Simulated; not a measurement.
## BaH2 (Pnma): F_H, q = +1

One charge state (+1) of a substitutional impurity in BaH2 (Pnma), run in a cell of 72 host atoms with 1 H taken out and 1 F put in.

Calculated with an electronic-structure code; plane-wave PAW DFT, PBEsol; relaxation and single points of a defect supercell at fixed charge in a uniform background.

## 1. The structure

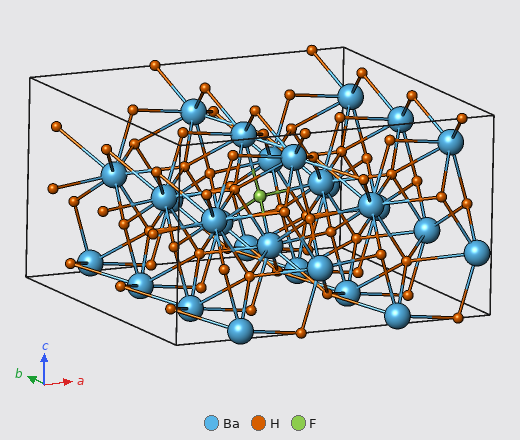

The cell as given, slightly off an axis (barium blue, hydrogen orange, fluorine green). Some periodic images of atoms are drawn too.

The cell holds 72 atoms: 24 Ba, 47 H and 1 F. Cell: a = 13.286 Å, b = 12.337 Å, c = 7.708 Å, α = 90.0°, β = 90.0°, γ = 90.0°. It derives from BaH2 (space group Pnma). Nearest the centre at fractional (0.426, 0.583, 0.572): F23 at 0.00 Å, Ba16 at 2.55 Å, Ba25 at 2.57 Å, Ba13 at 2.57 Å, Ba50 at 2.59 Å, H67 at 3.00 Å, H55 at 3.00 Å, H72 at 3.06 Å. The cell carries charge +1.

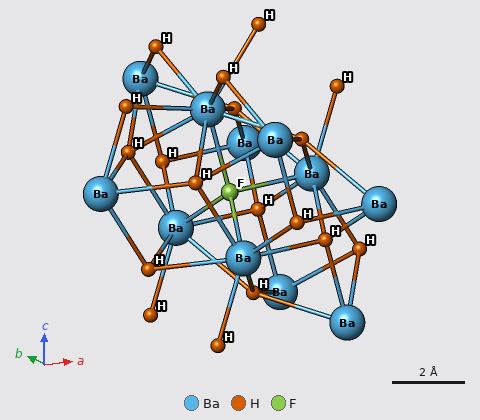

The atoms within 5 Å of the centre.

Structure file:

```xyz
72
Lattice="13.2857 0.0000 0.0000 0.0000 12.3370 0.0000 0.0000 0.0000 7.7080" Properties=species:S:1:pos:R:3 pbc="T T T"
Ba    5.0525    1.0281    2.9954
Ba    1.5903    3.0843    4.7126
Ba    1.7311    1.0281    0.8586
Ba    4.9117    3.0843    6.8494
H     3.5007    1.0281    5.2995
H     3.1422    3.0843    2.4085
H     0.1793    1.0281    6.2626
H     6.4636    3.0843    1.4455
H     2.3351    3.0843    7.1547
H     4.3078    1.0281    0.5534
H     5.6565    3.0843    4.4074
H     0.9863    1.0281    3.3007
Ba    5.0525    5.1404    2.9954
Ba    1.5903    7.1966    4.7126
Ba    1.7311    5.1404    0.8586
Ba    4.9117    7.1966    6.8494
H     3.5007    5.1404    5.2995
H     3.1422    7.1966    2.4085
H     0.1793    5.1404    6.2626
H     6.4636    7.1966    1.4455
H     2.3351    7.1966    7.1547
H     4.3078    5.1404    0.5534
F     5.6565    7.1966    4.4074
H     0.9863    5.1404    3.3007
Ba    5.0525    9.2528    2.9954
Ba    1.5903   11.3090    4.7126
Ba    1.7311    9.2528    0.8586
Ba    4.9117   11.3090    6.8494
H     3.5007    9.2528    5.2995
H     3.1422   11.3090    2.4085
H     0.1793    9.2528    6.2626
H     6.4636   11.3090    1.4455
H     2.3351   11.3090    7.1547
H     4.3078    9.2528    0.5534
H     5.6565   11.3090    4.4074
H     0.9863    9.2528    3.3007
Ba   11.6954    1.0281    2.9954
Ba    8.2332    3.0843    4.7126
Ba    8.3739    1.0281    0.8586
Ba   11.5546    3.0843    6.8494
H    10.1435    1.0281    5.2995
H     9.7850    3.0843    2.4085
H     6.8221    1.0281    6.2626
H    13.1064    3.0843    1.4455
H     8.9779    3.0843    7.1547
H    10.9506    1.0281    0.5534
H    12.2993    3.0843    4.4074
H     7.6292    1.0281    3.3007
Ba   11.6954    5.1404    2.9954
Ba    8.2332    7.1966    4.7126
Ba    8.3739    5.1404    0.8586
Ba   11.5546    7.1966    6.8494
H    10.1435    5.1404    5.2995
H     9.7850    7.1966    2.4085
H     6.8221    5.1404    6.2626
H    13.1064    7.1966    1.4455
H     8.9779    7.1966    7.1547
H    10.9506    5.1404    0.5534
H    12.2993    7.1966    4.4074
H     7.6292    5.1404    3.3007
Ba   11.6954    9.2528    2.9954
Ba    8.2332   11.3090    4.7126
Ba    8.3739    9.2528    0.8586
Ba   11.5546   11.3090    6.8494
H    10.1435    9.2528    5.2995
H     9.7850   11.3090    2.4085
H     6.8221    9.2528    6.2626
H    13.1064   11.3090    1.4455
H     8.9779   11.3090    7.1547
H    10.9506    9.2528    0.5534
H    12.2993   11.3090    4.4074
H     7.6292    9.2528    3.3007
```

The host's dielectric constants go in as inputs: (4.57, 4.49, 4.71) for the electrons alone, (10.33, 10.22, 11.39) with the ions, computed on the host (DFPT, PBEsol).

The cell's shortest repeat is 7.7 Å.

The total moment is held at 1 μB.

## 2. Geometry, PBEsol

The atoms start from small random displacements, which break the site symmetry. Forces are taken at one point at (¼, ¼, ¼). The cell holds 1 electron fewer than the neutral one, with a uniform background that keeps it neutral on the whole. The electron count is odd, so at least one spin is unpaired; this run locks the moment at 1 μB.

The input, qp1_M1.relax/input.yaml:

```yaml
crystal:
  lattice:
    - [6.64284373, 0.0, 0.0]
    - [0.0, 4.11234833, 0.0]
    - [0.0, 0.0, 7.70803566]
  atoms:
    - { symbol: Ba, position: [0.76059689, 0.25, 0.38860792] }
    - { symbol: Ba, position: [0.23940311, 0.75, 0.61139208] }
    - { symbol: Ba, position: [0.26059689, 0.25, 0.11139208] }
    - { symbol: Ba, position: [0.73940311, 0.75, 0.88860792] }
    - { symbol: H, position: [0.52698411, 0.25, 0.68752838] }
    - { symbol: H, position: [0.47301589, 0.75, 0.31247162] }
    - { symbol: H, position: [0.02698411, 0.25, 0.81247162] }
    - { symbol: H, position: [0.97301589, 0.75, 0.18752838] }
    - { symbol: H, position: [0.35151821, 0.75, 0.92820993] }
    - { symbol: H, position: [0.64848179, 0.25, 0.07179007] }
    - { symbol: H, position: [0.85151821, 0.75, 0.57179007] }
    - { symbol: H, position: [0.14848179, 0.25, 0.42820993] }
  supercell: [2, 3, 1]
  defects: [{ substitution: { at: 22, symbol: F } }]
total_charge: 1
basis:
  ecutwfc: 420
  xc_grid: 2
hamiltonian:
  xc: pbesol
kpoints:
  mp_grid: { grid: [1, 1, 1], shift: [0.25, 0.25, 0.25] }
magnetization:
  spin_polarized: true
  initial_magnetization: 1
  spin_locking: { lock_magnetization: hard }
scf:
  occupations: { method: fixed }
  max_iter: 60
output:
  forces: true
  charged_corrections:
    epsilon: [4.57, 4.49, 4.71]
    static_epsilon: [10.33, 10.22, 11.39]
relax:
  f_tol: 0.02
  max_steps: 80
  random_displacement: { seed: 6423 }
checkpoint:
  write: "../qp1_M1.relax.run"
  compress: false
  write_wavefunctions: true
  write_every: 100000
```

Run with:

```
$ dft run input.yaml --threads 4 --pin off --max-ram 6594MiB --backend cpu --events-out ev --progress --plain --runs-dir out
```

Numbers of over 12 decimals in the logs are rounded to 6 here.

Output:

```text
[... repeated set-up lines and file paths are left out, and long positions are rounded to six places ...]
Engine: dft, x86_64-unknown-linux-gnu
Pseudopotentials: kind: paw
Pseudopotential: Ba, paw, valence charge 10, recommended cutoff 420 eV (normal), Ba.paw
Pseudopotential: H, paw, valence charge 1, recommended cutoff 420 eV (normal), H.paw
Pseudopotential: F, paw, valence charge 7, recommended cutoff 420 eV (normal), F.paw
Functional definition: PBEsol
  exchange = pbesol_x
  correlation = pbesol_c
Crystal: 72 atoms, lattice volume = 1263.394 Å³
Basis set: ecut = 420 eV, 24681 PW (Γ), exchange–correlation on 180×180×108 points (8 copies of the dense FFT grid, shifted against one another)
Bands: 219, of which v1, the nominal top of the filled ones, is band 147 counted from 1 (146 counted from 0)
Symmetry: 1 space group operations
k-points: 1
Non-local potential: Ba, projectors of the file, l = 0: 3, l = 1: 2, l = 2: 2, l = 3: 2
Non-local potential: H, projectors of the file, l = 0: 2, l = 1: 1
Non-local potential: F, projectors of the file, l = 0: 2, l = 1: 2, l = 2: 1
PAW form: soft (Blöchl's): semilocal exchange-correlation on the pseudo side does not see the compensation charge
PAW frozen core: Ba, regenerated for the run's functional, and the local potential with it (the file was generated under x = pbe(κ = 0.804, μ = 0.219515), c = pbe(β = 0.066725))
PAW frozen core: F, regenerated for the run's functional, and the local potential with it (the file was generated under x = pbe(κ = 0.804, μ = 0.219515), c = pbe(β = 0.066725))
PAW one-centre angular grid: Ba, 194 points (default); XC on 64 Gauss nodes
PAW one-centre angular grid: H, 110 points (default); XC on 64 Gauss nodes
PAW one-centre angular grid: F, 110 points (default); XC on 64 Gauss nodes
Initial density: superposition of atomic densities (chi_scale 0.1, normalization cell, long waves 15 % of neutral atoms scaled as one to the charged cell's electrons (reshape's long-wave potential 1.15 eV rms, cloud 2.72 Å wide))
Starting moments: Σ|m| = 1 μB on 72 of 72 sites
Initial wavefunctions: pseudopotential atomic-orbital guess
Functional: x = pbesol(κ = 0.804, μ = 0.123457), c = pbesol(β = 0.046)
SCF iter   1: F=—  HF=-142379.650630 eV  |F-HF|=—  |Δ(HF+E_count)|=         —  Δρ=7.40e-2 (↑7.40e-2 ↓7.40e-2)  dr2=6.04e2  dr2_m=7.27e-3  M=1.000 μB ∫|m|=1.014 μB  β_m=0.30  ethr=3.10e-3  ⟨swp⟩=9.0  Hψ=1534  notcnv=0  defer=138
preconditioner: auto → Resta (q_TF=auto, 2.139 Å⁻¹)  ε∞=2.8  [insulator: Δε(μ)=0.089 eV  Ē_g=12.204 eV  n_scr=204 (ndim 8)  ℏωp=16.4 eV  f_vac=0.000  ε∞_Penn≈2.8]
spin=Collinear: Resta preconditioning applied to the charge; magnetization (m = ρ↑ − ρ↓) channel mixes plain (no charge-response kernel on spin).
SCF iter   2: F=—  HF=-142290.965268 eV  |F-HF|=—  |Δ(HF+E_count)|=    8.87e1  Δρ=2.62e-2 (↑2.60e-2 ↓2.62e-2)  dr2=3.06e1  dr2_m=4.59e-2  M=1.000 μB ∫|m|=1.039 μB  β_m=0.29  ethr=3.10e-3  ⟨swp⟩=13.5  Hψ=3250  notcnv=0  defer=144
SCF iter   3: F=—  HF=-142285.094200 eV  |F-HF|=—  |Δ(HF+E_count)|=    5.87e0  Δρ=1.38e-2 (↑1.38e-2 ↓1.35e-2)  dr2=1.03e1  dr2_m=1.13e-2  M=1.000 μB ∫|m|=1.022 μB  β_m=0.54  ethr=3.10e-3  ⟨swp⟩=4.0  Hψ=875  notcnv=0  defer=139
SCF iter   4: F=—  HF=-142283.262377 eV  |F-HF|=—  |Δ(HF+E_count)|=    1.83e0  Δρ=6.09e-3 (↑4.65e-3 ↓6.09e-3)  dr2=2.37e0  dr2_m=3.07e-2  M=1.000 μB ∫|m|=1.076 μB  β_m=0.53  ethr=3.10e-3  ⟨swp⟩=9.5  Hψ=1331  notcnv=0  defer=141
SCF iter   5: F=—  HF=-142282.980754 eV  |F-HF|=—  |Δ(HF+E_count)|=   2.82e-1  Δρ=2.70e-3 (↑2.22e-3 ↓2.70e-3)  dr2=5.62e-1  dr2_m=6.87e-3  M=1.000 μB ∫|m|=1.053 μB  β_m=0.62  ethr=8.09e-4  ⟨swp⟩=5.0  Hψ=591  notcnv=0  defer=144
SCF iter   6: F=—  HF=-142282.967888 eV  |F-HF|=—  |Δ(HF+E_count)|=   1.29e-2  Δρ=1.76e-3 (↑1.04e-3 ↓1.76e-3)  dr2=2.62e-1  dr2_m=4.95e-3  M=1.000 μB ∫|m|=1.060 μB  β_m=0.56  ethr=1.92e-4  ⟨swp⟩=6.5  Hψ=579  notcnv=0  defer=142
SCF iter   7: F=—  HF=-142282.949018 eV  |F-HF|=—  |Δ(HF+E_count)|=   1.89e-2  Δρ=9.29e-4 (↑6.21e-4 ↓9.29e-4)  dr2=1.06e-1  dr2_m=1.51e-3  M=1.000 μB ∫|m|=1.057 μB  β_m=0.53  ethr=8.95e-5  ⟨swp⟩=5.0  Hψ=416  notcnv=0  defer=143
SCF iter   8: F=—  HF=-142282.942248 eV  |F-HF|=—  |Δ(HF+E_count)|=   6.77e-3  Δρ=4.05e-4 (↑3.46e-4 ↓4.05e-4)  dr2=1.63e-2  dr2_m=1.60e-4  M=1.000 μB ∫|m|=1.057 μB  β_m=0.66  ethr=3.61e-5  ⟨swp⟩=6.5  Hψ=496  notcnv=0  defer=143
SCF iter   9: F=—  HF=-142282.940371 eV  |F-HF|=—  |Δ(HF+E_count)|=   1.88e-3  Δρ=3.46e-4 (↑1.02e-4 ↓3.46e-4)  dr2=1.11e-2  dr2_m=2.55e-4  M=1.000 μB ∫|m|=1.058 μB  β_m=0.56  ethr=5.55e-6  ⟨swp⟩=5.5  Hψ=687  notcnv=0  defer=144
SCF iter  10: F=—  HF=-142282.939162 eV  |F-HF|=—  |Δ(HF+E_count)|=   1.21e-3  Δρ=6.78e-5 (↑6.14e-5 ↓6.78e-5)  dr2=3.03e-4  dr2_m=2.06e-6  M=1.000 μB ∫|m|=1.059 μB  β_m=0.70  ethr=3.80e-6  ⟨swp⟩=5.5  Hψ=492  notcnv=0  defer=142
SCF iter  11: F=—  HF=-142282.939717 eV  |F-HF|=—  |Δ(HF+E_count)|=   5.55e-4  Δρ=5.16e-5 (↑1.82e-5 ↓5.16e-5)  dr2=1.84e-4  dr2_m=6.67e-6  M=1.000 μB ∫|m|=1.058 μB  β_m=0.65  ethr=1.03e-7  ⟨swp⟩=2.0  Hψ=616  notcnv=0  defer=141
SCF iter  12: F=—  HF=-142282.939705 eV  |F-HF|=—  |Δ(HF+E_count)|=   1.17e-5  Δρ=1.48e-5 (↑7.38e-6 ↓1.48e-5)  dr2=1.41e-5  dr2_m=5.81e-7  M=1.000 μB ∫|m|=1.058 μB  β_m=0.66  ethr=6.29e-8  ⟨swp⟩=2.0  Hψ=357  notcnv=0  defer=141
SCF iter  13: F=-142282.939705 eV  HF=-142282.939705 eV  |F-HF|=2.39e-7  |Δ(HF+E_count)|=   2.32e-7  Δρ=3.68e-6 (↑2.82e-6 ↓3.68e-6)  dr2=6.38e-7  dr2_m=2.67e-8  M=1.000 μB ∫|m|=1.058 μB  ethr=3.41e-9  ⟨swp⟩=4.0  Hψ=1131  notcnv=0
SCF 1 converged in 13 iterations: F = -142282.939705 eV  dr2 = 6.38e-7
  greatest PAW one-centre occupation: 0.956 electrons in one spin orbital (limit 2), on the Ba atom at site 2 (counted from 0), in its partial waves of l = 0
relax step   1: F+E_penalty+E_count = -142282.93970462 eV  Δ(F+E_penalty+E_count) = +0.000e0 eV  max|allowed force component| = 5.636e-1 eV/Å  Δτ_max = 0.0000 Å  (13 SCF iters, dr2 threshold 1.00e-5 eV, accepted)
[... the SCF cycles and remarks between the steps are left out from here to the last step ...]
relax step   2: F+E_penalty+E_count = -142283.40780172 eV  Δ(F+E_penalty+E_count) = -4.681e-1 eV  max|allowed force component| = 7.171e-1 eV/Å  Δτ_max = 0.1949 Å  (15 SCF iters, dr2 threshold 1.99e-5 eV, accepted)
relax step   3: F+E_penalty+E_count = -142284.04966468 eV  Δ(F+E_penalty+E_count) = -6.419e-1 eV  max|allowed force component| = 3.691e-1 eV/Å  Δτ_max = 0.2000 Å  (9 SCF iters, dr2 threshold 3.21e-5 eV, accepted)
relax step   4: F+E_penalty+E_count = -142284.13543530 eV  Δ(F+E_penalty+E_count) = -8.577e-2 eV  max|allowed force component| = 7.851e-2 eV/Å  Δτ_max = 0.1298 Å  (7 SCF iters, dr2 threshold 3.61e-5 eV, accepted)
relax step   5: F+E_penalty+E_count = -142284.14491941 eV  Δ(F+E_penalty+E_count) = -9.484e-3 eV  max|allowed force component| = 2.470e-2 eV/Å  Δτ_max = 0.0467 Å  (9 SCF iters, accepted)
SCF iter   1: F=—  HF=-142284.152893 eV  |F-HF|=—  |Δ(HF+E_count)|=         —  Δρ=7.07e-4 (↑6.63e-4 ↓7.07e-4)  dr2=2.57e-2  dr2_m=2.23e-4  M=1.000 μB ∫|m|=1.058 μB  β_m=0.30  ethr=1.76e-4  ⟨swp⟩=5.0  Hψ=805  notcnv=0  defer=140
SCF iter   2: F=—  HF=-142284.149193 eV  |F-HF|=—  |Δ(HF+E_count)|=   3.70e-3  Δρ=4.85e-4 (↑4.67e-4 ↓4.85e-4)  dr2=1.19e-2  dr2_m=1.01e-4  M=1.000 μB ∫|m|=1.058 μB  β_m=0.62  ethr=8.77e-6  ⟨swp⟩=2.0  Hψ=460  notcnv=0  defer=140
SCF iter   3: F=—  HF=-142284.146273 eV  |F-HF|=—  |Δ(HF+E_count)|=   2.92e-3  Δρ=1.55e-4 (↑7.58e-5 ↓1.55e-4)  dr2=2.18e-3  dr2_m=4.44e-5  M=1.000 μB ∫|m|=1.058 μB  β_m=0.55  ethr=4.05e-6  ⟨swp⟩=2.0  Hψ=559  notcnv=0  defer=141
SCF iter   4: F=—  HF=-142284.146047 eV  |F-HF|=—  |Δ(HF+E_count)|=   2.26e-4  Δρ=4.41e-5 (↑3.88e-5 ↓4.41e-5)  dr2=1.49e-4  dr2_m=3.30e-6  M=1.000 μB ∫|m|=1.058 μB  β_m=0.61  ethr=7.43e-7  ⟨swp⟩=2.0  Hψ=409  notcnv=0  defer=131
SCF iter   5: F=—  HF=-142284.146045 eV  |F-HF|=—  |Δ(HF+E_count)|=   2.06e-6  Δρ=1.62e-5 (↑1.57e-5 ↓1.62e-5)  dr2=2.34e-5  dr2_m=1.78e-7  M=1.000 μB ∫|m|=1.058 μB  β_m=0.60  ethr=5.09e-8  ⟨swp⟩=2.0  Hψ=409  notcnv=0  defer=128
SCF iter   6: F=—  HF=-142284.146599 eV  |F-HF|=—  |Δ(HF+E_count)|=   5.54e-4  Δρ=5.97e-6 (↑5.53e-6 ↓5.97e-6)  dr2=1.79e-6  dr2_m=8.15e-8  M=1.000 μB ∫|m|=1.058 μB  β_m=0.67  ethr=7.98e-9  ⟨swp⟩=2.0  Hψ=555  notcnv=0  defer=128
SCF iter   7: F=—  HF=-142284.146600 eV  |F-HF|=—  |Δ(HF+E_count)|=   7.36e-7  Δρ=2.02e-6 (↑2.02e-6 ↓1.85e-6)  dr2=1.25e-7  dr2_m=5.51e-9  M=1.000 μB ∫|m|=1.058 μB  β_m=0.77  ethr=6.10e-10  ⟨swp⟩=2.0  Hψ=555  notcnv=0  defer=128
iter 8 did not close the SCF: its close was put off for a magnetic moment that had not settled (scf_convergence_deferred on its scf_iter line)
SCF iter   8: F=-142284.146600 eV  HF=-142284.146600 eV  |F-HF|=4.16e-9  |Δ(HF+E_count)|=   1.15e-7  Δρ=5.13e-7 (↑4.36e-7 ↓5.13e-7)  dr2=1.65e-8  dr2_m=5.72e-10  M=1.000 μB ∫|m|=1.058 μB  β_m=0.77  ethr=3.41e-11  ⟨swp⟩=3.0  Hψ=1032  notcnv=0
SCF iter   9: F=-142284.146600 eV  HF=-142284.146600 eV  |F-HF|=6.69e-10  |Δ(HF+E_count)|=   4.02e-9  Δρ=1.78e-7 (↑1.46e-7 ↓1.78e-7)  dr2=1.91e-9  dr2_m=5.72e-11  M=1.000 μB ∫|m|=1.058 μB  ethr=5.64e-12  ⟨swp⟩=1.0  Hψ=1001  notcnv=0
SCF 6 converged in 9 iterations: F = -142284.146600 eV  dr2 = 1.91e-9
relax step   6: F+E_penalty+E_count = -142284.14659978 eV  Δ(F+E_penalty+E_count) = -1.680e-3 eV  max|allowed force component| = 1.498e-2 eV/Å  Δτ_max = 0.0309 Å  (9 SCF iters, accepted)
NSCF: frozen V_eff on 1 k-points
the band table was solved once a step of the walk had ended and its energy, with any forces and stress, was formed, with the checks that follow a solve (2354 applications of the Hamiltonian). They found nothing against the state; [...]
SCF converged after 9 iterations
Stability checked in part: among states of this total moment the steps that led to this state did not find it unstable. No probe was made; neither looks for a lower state of another moment (fixed_total_moment; see scf.lower_state_search)
Magnetization: 1.0000 μB (147.0000 up, 146.0000 down)
Absolute magnetization: 1.0583 μB (∫|ρ↑−ρ↓|, with the PAW one-centre terms)
Spin contamination: 0.0008 ħ² per cell (⟨S²⟩ above its minimum at these occupations)
Per-site moments (μB) at R_I (Å): [(0.00171492, 1.053171), (0.00278161, 1.050067), (0.00278801, 1.052445), [... 69 left out ...]
Free energy (F): -142284.146600 eV
Harris-Foulkes:  -142284.146600 eV  (|F-HF|=6.69e-10)
Internal energy: -142284.146600 eV  (E = F + TS)
E sigma→0 (E₀):  -142284.146600 eV
Fermi energy:    5.108400 (↑ 5.108400, ↓ 5.074116) eV
--- Per-component energies (eV) ---
  E_band       = -1487.587767
  E_kinetic    = 4863.194818
  E_local      = -8273.194149  (includes V_loc(G=0)·N_el)
  E_nonlocal   = 1531.854908
  E_hartree    = 2629.978383
  E_xc         = -4495.164928
  E_vxc        = -3892.173869  (∫ρ·V_xc dr)
  E_paw        = -123583.499584  (= ΣΔE_a)
  E_vpaw       = -977.176445  (= ΣTr[D̂ρ^β])
  E_aug_tail   = -0.049276  (compensation charges beyond the density's cutoff)
  E_ewald      = -14960.943610
  E_core_change = 3.676838  (= ΣΔE_core)
  E_smearing   = -0.000000  (= −TS)
  E_closure    = 0.000000  (closes the sum)
  E_deformation_potential = 14.543792  (in the stress; not in F)
  Σ components = -142284.146600   (vs F -142284.146600, Δ=0.00e0)
--- Forces (eV/Å), atoms counted from 1 ---
  atom   1  Ba    -0.00715176    -0.00003896     0.00614591
  atom   2  Ba    -0.00907529    -0.00002662     0.00005109
  [... 10 atoms left out ...]
  atom  13  Ba    -0.00315647     0.00225772     0.01097632
  [... 2 atoms left out ...]
  atom  16  Ba    -0.01284676     0.00271017    -0.00829334
  [... 3 atoms left out ...]
  atom  20  H      0.00039595    -0.00245811    -0.00130872
  [... 2 atoms left out ...]
  atom  23  F     -0.00059106     0.00101843     0.00272358
  [... 1 atom left out ...]
  atom  25  Ba    -0.00330298    -0.00059937     0.01494245
  [... 24 atoms left out ...]
  atom  50  Ba    -0.00228503     0.00323215    -0.01498278
  [... 4 atoms left out ...]
  atom  55  H      0.00023688     0.00513833    -0.00326225
  [... 4 atoms left out ...]
  atom  60  H      0.00061172    -0.00218155    -0.00191450
  [... 6 atoms left out ...]
  atom  67  H      0.00133865    -0.00454662    -0.00221025
  [... 4 atoms left out ...]
  atom  72  H     -0.00153760     0.00208303    -0.00283192
  max |Σ_I F_I| component: 1.15e-5 eV/Å
--- Charged-cell corrections in eV (Makov–Payne, q = +1.000 e, ε = [10.330, 10.220, 11.390]) ---
  F (periodic)     = -142284.146600  (uncorrected; the corrections below are reported, never added to it)
  E_corr1          = +0.157448  (monopole, q²α_M/2ε̄L, of the cell on which ε is isotropic)
  F Makov-Payne    = -142283.989152  (F + E_corr1; no measured alignment; for a localised charge, not one spread in a band: unchecked)
  no potential alignment in this run, which stands beside a crystal: run the host's input off dft write-host-input, and read the two finished runs by dft place-levels (neither reads a slab, a wire or a sheet, whose cell leaves a vacuum)
--- Band table (eV) ---
  k-point 0 ↑: bands = ["-20.7544", "-20.6843", "-20.6700", "-20.6560", [... 211 left out ...] "11.6171", "11.6872", "11.7154", "11.7643"]
  k-point 0 ↓: bands = ["-20.7527", "-20.6819", "-20.6679", "-20.6539", [... 211 left out ...] "11.6279", "11.6958", "11.7252", "11.7721"]
--- Relaxed structure (6 steps of the walk, 6 accepted, 0 SCFs on fresh bases) ---
  F+E_penalty+E_count = -142284.14659978 eV   max|allowed force component| = 1.498e-2 eV/Å
  atoms:
    - { symbol: Ba, position: [0.382229, 0.083356, 0.388083] }
    - { symbol: Ba, position: [0.121441, 0.249925, 0.600315] }
    [... 10 atoms left out ...]
    - { symbol: Ba, position: [0.381750, 0.417149, 0.385880] }
    [... 2 atoms left out ...]
    - { symbol: Ba, position: [0.369691, 0.582810, 0.888521] }
    [... 3 atoms left out ...]
    - { symbol: H, position: [0.488588, 0.583416, 0.179945] }
    [... 2 atoms left out ...]
    - { symbol: F, position: [0.426761, 0.583238, 0.570341] }
    [... 1 atom left out ...]
    - { symbol: Ba, position: [0.382067, 0.749535, 0.386066] }
    [... 24 atoms left out ...]
    - { symbol: Ba, position: [0.621227, 0.582647, 0.614153] }
    [... 4 atoms left out ...]
    - { symbol: H, position: [0.515108, 0.413795, 0.818758] }
    [... 4 atoms left out ...]
    - { symbol: H, position: [0.576802, 0.416556, 0.427751] }
    [... 6 atoms left out ...]
    - { symbol: H, position: [0.515023, 0.752263, 0.818823] }
    [... 4 atoms left out ...]
    - { symbol: H, position: [0.577303, 0.748916, 0.427803] }
```

The job ended after 2.3 min (4 threads of AMD EPYC 7R43, shared host; peak memory 3 GiB).

(Part 1 of 2 ends here.)

[Logs are printed without paths, hosts, clocks, repeated set-up lines and the standing remarks that a program may print on its own settings, such as how far it seeks lower states.]

[Hosts, paths, dates, database ids (printed as entryN), source tags and the programs' standing remarks are cut or masked in the printed files.]

[A defect's name tells the site on which it was built; relaxed atoms can leave that site.]

[For some hosts the program warned that the k-mesh of the response run may be too coarse for force constants and the static dielectric constant; such warnings are not shown here.]
